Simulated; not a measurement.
# C2H11AsSi: geometry relaxation (part 1 of 4)

The run: geometry relaxation of C2H11AsSi. Method and program: RKS PBE0-D4/def2-TZVP.

The geometry is a transition state displaced along its imaginary mode. The reaction was set up to form Si1–As7 and C2–H6 and to break Si1–C2 and H6–As7 (atoms counted from 1 in the order of the input); sticks are drawn by distance alone. Figures and captions count atoms from 1; the log counts them from 0 in places.

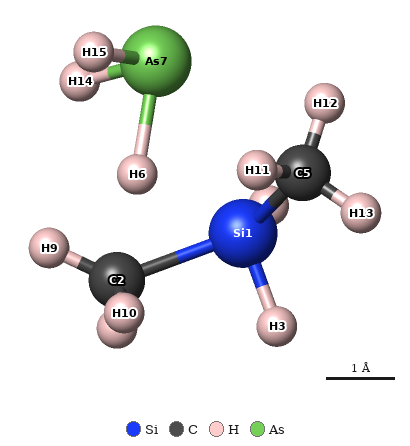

*The structure as given in the input (ball-and-stick view, seen at a tilt; atoms are numbered from 1 in the order of the input).*

Bond lengths as drawn: As–H 1.50 to 1.71 Å, C–H 1.08 to 1.11 Å, C–Si 1.89 to 2.00 Å and H–Si 1.47 to 1.50 Å.

Input file
```yaml
crystal:
  periodic: [false, false, false]
  atoms:
    - {symbol: Si, position_ang: [-0.629690, -0.334263, -0.665923]}
    - {symbol: C, position_ang: [0.785813, -1.468373, 0.179482]}
    - {symbol: H, position_ang: [-0.587510, -1.202913, -1.846225]}
    - {symbol: H, position_ang: [-2.018574, -0.521530, -0.132348]}
    - {symbol: C, position_ang: [-0.208764, 1.374619, -1.368344]}
    - {symbol: H, position_ang: [0.106461, -0.230167, 0.963280]}
    - {symbol: As, position_ang: [-0.577088, 1.081229, 1.826720]}
    - {symbol: H, position_ang: [0.284653, -2.416763, 0.106022]}
    - {symbol: H, position_ang: [1.294441, -1.454501, 1.165127]}
    - {symbol: H, position_ang: [1.571253, -1.359622, -0.569548]}
    - {symbol: H, position_ang: [0.860220, 1.566831, -1.218979]}
    - {symbol: H, position_ang: [-0.747737, 2.226808, -0.934721]}
    - {symbol: H, position_ang: [-0.387851, 1.351884, -2.436999]}
    - {symbol: H, position_ang: [-0.611519, -0.024085, 2.857274]}
    - {symbol: H, position_ang: [0.865991, 1.410945, 2.075180]}
basis:
  gaussian: {orbitals: def2-TZVP}
hamiltonian: {xc: pbe0, dispersion: d4}
relax: {f_tol: 0.005, max_steps: 200}
```

Launch command:
```bash
dft run in.yaml --threads 8 --pin off --events-out ev --progress --plain --max-ram 19148MiB
```

Output
```
Functional definition: PBE0
  name "PBE0"
  cite "Adamo & Barone, J. Chem. Phys. 110, 6158 (1999) doi:10.1063/1.478522"
  cite "Perdew, Burke & Ernzerhof, Phys. Rev. Lett. 77, 3865 (1996) doi:10.1103/PhysRevLett.77.3865"
  parent pbe
  parameter a = 0.25
  parameter kappa = 0.804
  parameter beta = 0.06672455060314922
  exchange = (1 - a)*pbe_x(kappa = kappa, mu = beta*pi^2/3) + a*exact_x
  correlation = pbe_c(beta = beta)
1535 factors; their error is unknown
mean field evaluation 1: about -70947.7515 eV, gradient 6.6e1 eV
mean field evaluation 2: about -70941.3565 eV, gradient 7.7e1 eV
mean field evaluation 4: about -70957.4802 eV, gradient 5.2e0 eV
mean field evaluation 8: about -70957.5424 eV, gradient 6.8e-2 eV
mean field evaluation 16: about -70957.8121 eV, gradient 2.2e-4 eV
mean field -70957.81208022 eV, -2607.6514970157 hartree, gradient 2.7e-5 eV, S^2 0.000000; 0 other end points of the search recorded, 0 dependent functions left out
the calculation of the forces begins
reference -70957.81211587 eV, -2607.6514983257 hartree; 35, 35 occupied and 178, 178 virtual orbitals, 1535 factors
relax step   1: F+E_penalty+E_count = -70958.11341347 eV  Δ(F+E_penalty+E_count) = +0.000e0 eV  max|allowed force component| = 1.662e0 eV/Å  Δτ_max = 0.0000 Å  (28 SCF iters, accepted)
these checks for a lower state are left out or cut short: starts, cluster_reference, orbital_swaps, neighbouring_geometries, increment
1535 factors; their error is unknown
mean field -70958.56328907 eV, -2607.6791034316 hartree, gradient 5.2e-6 eV, S^2 0.000000; 0 other end points of the search recorded, 0 dependent functions left out
the calculation of the forces begins
reference -70958.56332540 eV, -2607.6791047667 hartree; 35, 35 occupied and 178, 178 virtual orbitals, 1535 factors
relax step   2: F+E_penalty+E_count = -70958.85743962 eV  Δ(F+E_penalty+E_count) = -7.440e-1 eV  max|allowed force component| = 1.801e0 eV/Å  Δτ_max = 0.1973 Å  (29 SCF iters, accepted)
[... from here on the SCF iterations and repeated set-up lines of each step are left out, up to the last step ...]
relax step   3: F+E_penalty+E_count = -70959.35309338 eV  Δ(F+E_penalty+E_count) = -4.957e-1 eV  max|allowed force component| = 7.461e-1 eV/Å  Δτ_max = 0.1946 Å  (28 SCF iters, accepted)
relax step   4: F+E_penalty+E_count = -70959.63999659 eV  Δ(F+E_penalty+E_count) = -2.869e-1 eV  max|allowed force component| = 6.308e-1 eV/Å  Δτ_max = 0.1998 Å  (28 SCF iters, accepted)
relax step   5: F+E_penalty+E_count = -70959.87465071 eV  Δ(F+E_penalty+E_count) = -2.347e-1 eV  max|allowed force component| = 2.083e-1 eV/Å  Δτ_max = 0.1947 Å  (28 SCF iters, accepted)
relax step   6: F+E_penalty+E_count = -70960.00981950 eV  Δ(F+E_penalty+E_count) = -1.352e-1 eV  max|allowed force component| = 2.164e-1 eV/Å  Δτ_max = 0.1999 Å  (29 SCF iters, accepted)
relax step   7: F+E_penalty+E_count = -70960.07555285 eV  Δ(F+E_penalty+E_count) = -6.573e-2 eV  max|allowed force component| = 1.615e-1 eV/Å  Δτ_max = 0.2000 Å  (28 SCF iters, accepted)
relax step   8: F+E_penalty+E_count = -70960.09852528 eV  Δ(F+E_penalty+E_count) = -2.297e-2 eV  max|allowed force component| = 1.278e-1 eV/Å  Δτ_max = 0.2000 Å  (29 SCF iters, accepted)
relax step   9: F+E_penalty+E_count = -70960.10970857 eV  Δ(F+E_penalty+E_count) = -1.118e-2 eV  max|allowed force component| = 2.147e-1 eV/Å  Δτ_max = 0.2000 Å  (27 SCF iters, accepted)
relax step  10: F+E_penalty+E_count = -70960.09105871 eV  Δ(F+E_penalty+E_count) = +1.865e-2 eV  max|allowed force component| = 7.674e-1 eV/Å  Δτ_max = 0.1950 Å  (27 SCF iters, rejected (line search))
relax step  11: F+E_penalty+E_count = -70960.12127615 eV  Δ(F+E_penalty+E_count) = -1.157e-2 eV  max|allowed force component| = 8.434e-2 eV/Å  Δτ_max = 0.0975 Å  (27 SCF iters, accepted)
relax step  12: F+E_penalty+E_count = -70960.12878707 eV  Δ(F+E_penalty+E_count) = -7.511e-3 eV  max|allowed force component| = 1.551e-1 eV/Å  Δτ_max = 0.0973 Å  (27 SCF iters, accepted)
relax step  13: F+E_penalty+E_count = -70960.13458722 eV  Δ(F+E_penalty+E_count) = -5.800e-3 eV  max|allowed force component| = 3.464e-1 eV/Å  Δτ_max = 0.1463 Å  (27 SCF iters, accepted)
relax step  14: F+E_penalty+E_count = -70960.15069329 eV  Δ(F+E_penalty+E_count) = -1.611e-2 eV  max|allowed force component| = 2.155e-2 eV/Å  Δτ_max = 0.1696 Å  (28 SCF iters, accepted)
relax step  15: F+E_penalty+E_count = -70960.14712165 eV  Δ(F+E_penalty+E_count) = +3.572e-3 eV  max|allowed force component| = 1.272e-1 eV/Å  Δτ_max = 0.0488 Å  (28 SCF iters, rejected (line search))
relax step  16: F+E_penalty+E_count = -70960.15196302 eV  Δ(F+E_penalty+E_count) = -1.270e-3 eV  max|allowed force component| = 1.210e-2 eV/Å  Δτ_max = 0.0238 Å  (29 SCF iters, accepted)
relax step  17: F+E_penalty+E_count = -70960.15502682 eV  Δ(F+E_penalty+E_count) = -3.064e-3 eV  max|allowed force component| = 1.035e-1 eV/Å  Δτ_max = 0.0963 Å  (27 SCF iters, accepted)
relax step  18: F+E_penalty+E_count = -70960.15646794 eV  Δ(F+E_penalty+E_count) = -1.441e-3 eV  max|allowed force component| = 1.173e-1 eV/Å  Δτ_max = 0.0645 Å  (27 SCF iters, accepted)
relax step  19: F+E_penalty+E_count = -70960.14731942 eV  Δ(F+E_penalty+E_count) = +9.149e-3 eV  max|allowed force component| = 4.218e-1 eV/Å  Δτ_max = 0.0948 Å  (28 SCF iters, rejected (line search))
relax step  20: F+E_penalty+E_count = -70960.15820087 eV  Δ(F+E_penalty+E_count) = -1.733e-3 eV  max|allowed force component| = 4.304e-2 eV/Å  Δτ_max = 0.0474 Å  (28 SCF iters, accepted)
relax step  21: F+E_penalty+E_count = -70960.16010726 eV  Δ(F+E_penalty+E_count) = -1.906e-3 eV  max|allowed force component| = 5.476e-2 eV/Å  Δτ_max = 0.0976 Å  (27 SCF iters, accepted)
relax step  22: F+E_penalty+E_count = -70960.16062672 eV  Δ(F+E_penalty+E_count) = -5.195e-4 eV  max|allowed force component| = 2.350e-1 eV/Å  Δτ_max = 0.1465 Å  (27 SCF iters, accepted)
relax step  23: F+E_penalty+E_count = -70960.16262347 eV  Δ(F+E_penalty+E_count) = -1.997e-3 eV  max|allowed force component| = 9.903e-2 eV/Å  Δτ_max = 0.0094 Å  (30 SCF iters, accepted)
relax step  24: F+E_penalty+E_count = -70960.16417493 eV  Δ(F+E_penalty+E_count) = -1.551e-3 eV  max|allowed force component| = 2.534e-2 eV/Å  Δτ_max = 0.0568 Å  (28 SCF iters, accepted)
relax step  25: F+E_penalty+E_count = -70960.16509751 eV  Δ(F+E_penalty+E_count) = -9.226e-4 eV  max|allowed force component| = 1.920e-1 eV/Å  Δτ_max = 0.1956 Å  (27 SCF iters, accepted)
relax step  26: F+E_penalty+E_count = -70960.16699293 eV  Δ(F+E_penalty+E_count) = -1.895e-3 eV  max|allowed force component| = 1.082e-1 eV/Å  Δτ_max = 0.0231 Å  (29 SCF iters, accepted)
relax step  27: F+E_penalty+E_count = -70960.16843743 eV  Δ(F+E_penalty+E_count) = -1.444e-3 eV  max|allowed force component| = 3.276e-2 eV/Å  Δτ_max = 0.0532 Å  (28 SCF iters, accepted)
relax step  28: F+E_penalty+E_count = -70960.16975231 eV  Δ(F+E_penalty+E_count) = -1.315e-3 eV  max|allowed force component| = 6.922e-2 eV/Å  Δτ_max = 0.0995 Å  (27 SCF iters, accepted)
relax step  29: F+E_penalty+E_count = -70960.17057362 eV  Δ(F+E_penalty+E_count) = -8.213e-4 eV  max|allowed force component| = 6.941e-2 eV/Å  Δτ_max = 0.0375 Å  (28 SCF iters, accepted)
relax step  30: F+E_penalty+E_count = -70960.17195619 eV  Δ(F+E_penalty+E_count) = -1.383e-3 eV  max|allowed force component| = 8.111e-2 eV/Å  Δτ_max = 0.0922 Å  (27 SCF iters, accepted)
relax step  31: F+E_penalty+E_count = -70960.17257015 eV  Δ(F+E_penalty+E_count) = -6.140e-4 eV  max|allowed force component| = 1.363e-1 eV/Å  Δτ_max = 0.0767 Å  (28 SCF iters, accepted)
relax step  32: F+E_penalty+E_count = -70960.17342864 eV  Δ(F+E_penalty+E_count) = -8.585e-4 eV  max|allowed force component| = 8.998e-2 eV/Å  Δτ_max = 0.0411 Å  (29 SCF iters, accepted)
relax step  33: F+E_penalty+E_count = -70960.17454114 eV  Δ(F+E_penalty+E_count) = -1.113e-3 eV  max|allowed force component| = 2.146e-2 eV/Å  Δτ_max = 0.0979 Å  (28 SCF iters, accepted)
relax step  34: F+E_penalty+E_count = -70960.17492683 eV  Δ(F+E_penalty+E_count) = -3.857e-4 eV  max|allowed force component| = 3.930e-2 eV/Å  Δτ_max = 0.1147 Å  (28 SCF iters, accepted)
relax step  35: F+E_penalty+E_count = -70960.17512153 eV  Δ(F+E_penalty+E_count) = -1.947e-4 eV  max|allowed force component| = 1.852e-2 eV/Å  Δτ_max = 0.0202 Å  (29 SCF iters, accepted)
relax step  36: F+E_penalty+E_count = -70960.17519866 eV  Δ(F+E_penalty+E_count) = -7.713e-5 eV  max|allowed force component| = 5.756e-3 eV/Å  Δτ_max = 0.0137 Å  (30 SCF iters, accepted)
relax step  37: F+E_penalty+E_count = -70960.17529233 eV  Δ(F+E_penalty+E_count) = -9.366e-5 eV  max|allowed force component| = 1.491e-2 eV/Å  Δτ_max = 0.0244 Å  (29 SCF iters, accepted)
relax step  38: F+E_penalty+E_count = -70960.17546554 eV  Δ(F+E_penalty+E_count) = -1.732e-4 eV  max|allowed force component| = 3.362e-2 eV/Å  Δτ_max = 0.0842 Å  (29 SCF iters, accepted)
relax step  39: F+E_penalty+E_count = -70960.17562122 eV  Δ(F+E_penalty+E_count) = -1.557e-4 eV  max|allowed force component| = 3.218e-2 eV/Å  Δτ_max = 0.0166 Å  (30 SCF iters, accepted)
relax step  40: F+E_penalty+E_count = -70960.17549338 eV  Δ(F+E_penalty+E_count) = +1.278e-4 eV  max|allowed force component| = 1.188e-1 eV/Å  Δτ_max = 0.1055 Å  (27 SCF iters, rejected (line search))
relax step  41: F+E_penalty+E_count = -70960.17604767 eV  Δ(F+E_penalty+E_count) = -4.264e-4 eV  max|allowed force component| = 3.077e-2 eV/Å  Δτ_max = 0.0507 Å  (29 SCF iters, accepted)
relax step  42: F+E_penalty+E_count = -70960.17566514 eV  Δ(F+E_penalty+E_count) = +3.825e-4 eV  max|allowed force component| = 1.176e-1 eV/Å  Δτ_max = 0.0988 Å  (27 SCF iters, rejected (line search))
relax step  43: F+E_penalty+E_count = -70960.17630825 eV  Δ(F+E_penalty+E_count) = -2.606e-4 eV  max|allowed force component| = 3.563e-2 eV/Å  Δτ_max = 0.0487 Å  (28 SCF iters, accepted)
relax step  44: F+E_penalty+E_count = -70960.17646772 eV  Δ(F+E_penalty+E_count) = -1.595e-4 eV  max|allowed force component| = 3.794e-2 eV/Å  Δτ_max = 0.0490 Å  (28 SCF iters, accepted)
relax step  45: F+E_penalty+E_count = -70960.17668220 eV  Δ(F+E_penalty+E_count) = -2.145e-4 eV  max|allowed force component| = 5.207e-2 eV/Å  Δτ_max = 0.0388 Å  (28 SCF iters, accepted)
relax step  46: F+E_penalty+E_count = -70960.17680308 eV  Δ(F+E_penalty+E_count) = -1.209e-4 eV  max|allowed force component| = 4.319e-2 eV/Å  Δτ_max = 0.0142 Å  (29 SCF iters, accepted)
relax step  47: F+E_penalty+E_count = -70960.17699600 eV  Δ(F+E_penalty+E_count) = -1.929e-4 eV  max|allowed force component| = 1.056e-2 eV/Å  Δτ_max = 0.0379 Å  (28 SCF iters, accepted)
relax step  48: F+E_penalty+E_count = -70960.17711219 eV  Δ(F+E_penalty+E_count) = -1.162e-4 eV  max|allowed force component| = 8.257e-3 eV/Å  Δτ_max = 0.0425 Å  (28 SCF iters, accepted)
relax step  49: F+E_penalty+E_count = -70960.17719484 eV  Δ(F+E_penalty+E_count) = -8.265e-5 eV  max|allowed force component| = 1.715e-2 eV/Å  Δτ_max = 0.0450 Å  (28 SCF iters, accepted)
relax step  50: F+E_penalty+E_count = -70960.17731132 eV  Δ(F+E_penalty+E_count) = -1.165e-4 eV  max|allowed force component| = 3.176e-2 eV/Å  Δτ_max = 0.0335 Å  (29 SCF iters, accepted)
relax step  51: F+E_penalty+E_count = -70960.17605213 eV  Δ(F+E_penalty+E_count) = +1.259e-3 eV  max|allowed force component| = 2.051e-1 eV/Å  Δτ_max = 0.1693 Å  (27 SCF iters, rejected (line search))
relax step  52: F+E_penalty+E_count = -70960.17768774 eV  Δ(F+E_penalty+E_count) = -3.764e-4 eV  max|allowed force component| = 6.874e-2 eV/Å  Δτ_max = 0.0813 Å  (29 SCF iters, accepted)
relax step  53: F+E_penalty+E_count = -70960.17742726 eV  Δ(F+E_penalty+E_count) = +2.605e-4 eV  max|allowed force component| = 1.269e-1 eV/Å  Δτ_max = 0.0980 Å  (28 SCF iters, rejected (line search))
relax step  54: F+E_penalty+E_count = -70960.17844694 eV  Δ(F+E_penalty+E_count) = -7.592e-4 eV  max|allowed force component| = 3.619e-2 eV/Å  Δτ_max = 0.0469 Å  (28 SCF iters, accepted)
relax step  55: F+E_penalty+E_count = -70960.17897985 eV  Δ(F+E_penalty+E_count) = -5.329e-4 eV  max|allowed force component| = 3.079e-2 eV/Å  Δτ_max = 0.0488 Å  (28 SCF iters, accepted)
relax step  56: F+E_penalty+E_count = -70960.17942670 eV  Δ(F+E_penalty+E_count) = -4.468e-4 eV  max|allowed force component| = 3.085e-2 eV/Å  Δτ_max = 0.0732 Å  (29 SCF iters, accepted)
relax step  57: F+E_penalty+E_count = -70960.17950774 eV  Δ(F+E_penalty+E_count) = -8.104e-5 eV  max|allowed force component| = 1.201e-1 eV/Å  Δτ_max = 0.1096 Å  (27 SCF iters, accepted)
relax step  58: F+E_penalty+E_count = -70960.17995439 eV  Δ(F+E_penalty+E_count) = -4.466e-4 eV  max|allowed force component| = 4.742e-2 eV/Å  Δτ_max = 0.0472 Å  (28 SCF iters, accepted)
relax step  59: F+E_penalty+E_count = -70960.18004240 eV  Δ(F+E_penalty+E_count) = -8.801e-5 eV  max|allowed force component| = 1.880e-2 eV/Å  Δτ_max = 0.0059 Å  (30 SCF iters, accepted)
relax step  60: F+E_penalty+E_count = -70960.18013262 eV  Δ(F+E_penalty+E_count) = -9.022e-5 eV  max|allowed force component| = 9.292e-3 eV/Å  Δτ_max = 0.0260 Å  (29 SCF iters, accepted)
relax step  61: F+E_penalty+E_count = -70960.18015734 eV  Δ(F+E_penalty+E_count) = -2.472e-5 eV  max|allowed force component| = 8.968e-3 eV/Å  Δτ_max = 0.0096 Å  (31 SCF iters, accepted)
relax step  62: F+E_penalty+E_count = -70960.18018951 eV  Δ(F+E_penalty+E_count) = -3.217e-5 eV  max|allowed force component| = 3.695e-3 eV/Å  Δτ_max = 0.0161 Å  (29 SCF iters, accepted)
relax step  63: F+E_penalty+E_count = -70960.18024044 eV  Δ(F+E_penalty+E_count) = -5.093e-5 eV  max|allowed force component| = 1.394e-2 eV/Å  Δτ_max = 0.0317 Å  (28 SCF iters, accepted)
relax step  64: F+E_penalty+E_count = -70960.18028532 eV  Δ(F+E_penalty+E_count) = -4.488e-5 eV  max|allowed force component| = 2.335e-2 eV/Å  Δτ_max = 0.0271 Å  (30 SCF iters, accepted)
relax step  65: F+E_penalty+E_count = -70960.18034510 eV  Δ(F+E_penalty+E_count) = -5.978e-5 eV  max|allowed force component| = 2.955e-2 eV/Å  Δτ_max = 0.0173 Å  (29 SCF iters, accepted)
relax step  66: F+E_penalty+E_count = -70960.18043434 eV  Δ(F+E_penalty+E_count) = -8.923e-5 eV  max|allowed force component| = 5.582e-2 eV/Å  Δτ_max = 0.0459 Å  (29 SCF iters, accepted)
relax step  67: F+E_penalty+E_count = -70960.18053395 eV  Δ(F+E_penalty+E_count) = -9.961e-5 eV  max|allowed force component| = 5.122e-2 eV/Å  Δτ_max = 0.0107 Å  (30 SCF iters, accepted)
relax step  68: F+E_penalty+E_count = -70960.18070971 eV  Δ(F+E_penalty+E_count) = -1.758e-4 eV  max|allowed force component| = 1.793e-2 eV/Å  Δτ_max = 0.0243 Å  (30 SCF iters, accepted)
relax step  69: F+E_penalty+E_count = -70960.18091792 eV  Δ(F+E_penalty+E_count) = -2.082e-4 eV  max|allowed force component| = 3.985e-2 eV/Å  Δτ_max = 0.0661 Å  (28 SCF iters, accepted)
relax step  70: F+E_penalty+E_count = -70960.18079146 eV  Δ(F+E_penalty+E_count) = +1.265e-4 eV  max|allowed force component| = 1.108e-1 eV/Å  Δτ_max = 0.0847 Å  (27 SCF iters, rejected (line search))
relax step  71: F+E_penalty+E_count = -70960.18109195 eV  Δ(F+E_penalty+E_count) = -1.740e-4 eV  max|allowed force component| = 2.816e-2 eV/Å  Δτ_max = 0.0416 Å  (28 SCF iters, accepted)
relax step  72: F+E_penalty+E_count = -70960.18099588 eV  Δ(F+E_penalty+E_count) = +9.607e-5 eV  max|allowed force component| = 1.167e-1 eV/Å  Δτ_max = 0.0895 Å  (27 SCF iters, rejected (line search))
relax step  73: F+E_penalty+E_count = -70960.18127013 eV  Δ(F+E_penalty+E_count) = -1.782e-4 eV  max|allowed force component| = 2.339e-2 eV/Å  Δτ_max = 0.0432 Å  (28 SCF iters, accepted)
relax step  74: F+E_penalty+E_count = -70960.18135229 eV  Δ(F+E_penalty+E_count) = -8.216e-5 eV  max|allowed force component| = 5.188e-2 eV/Å  Δτ_max = 0.0485 Å  (28 SCF iters, accepted)
relax step  75: F+E_penalty+E_count = -70960.18139826 eV  Δ(F+E_penalty+E_count) = -4.597e-5 eV  max|allowed force component| = 7.594e-2 eV/Å  Δτ_max = 0.0366 Å  (28 SCF iters, accepted)
relax step  76: F+E_penalty+E_count = -70960.18153969 eV  Δ(F+E_penalty+E_count) = -1.414e-4 eV  max|allowed force component| = 4.948e-2 eV/Å  Δτ_max = 0.0041 Å  (30 SCF iters, accepted)
relax step  77: F+E_penalty+E_count = -70960.18167999 eV  Δ(F+E_penalty+E_count) = -1.403e-4 eV  max|allowed force component| = 1.142e-2 eV/Å  Δτ_max = 0.0203 Å  (30 SCF iters, accepted)
relax step  78: F+E_penalty+E_count = -70960.18186394 eV  Δ(F+E_penalty+E_count) = -1.839e-4 eV  max|allowed force component| = 1.354e-2 eV/Å  Δτ_max = 0.0527 Å  (29 SCF iters, accepted)
```

Timing: the PBE0-D4/def2-TZVP run behind this (15 atoms in its input) took 5.2 min of wall time on 8 threads of Arm Neoverse V2. The host was shared with other jobs. The program was a development build.
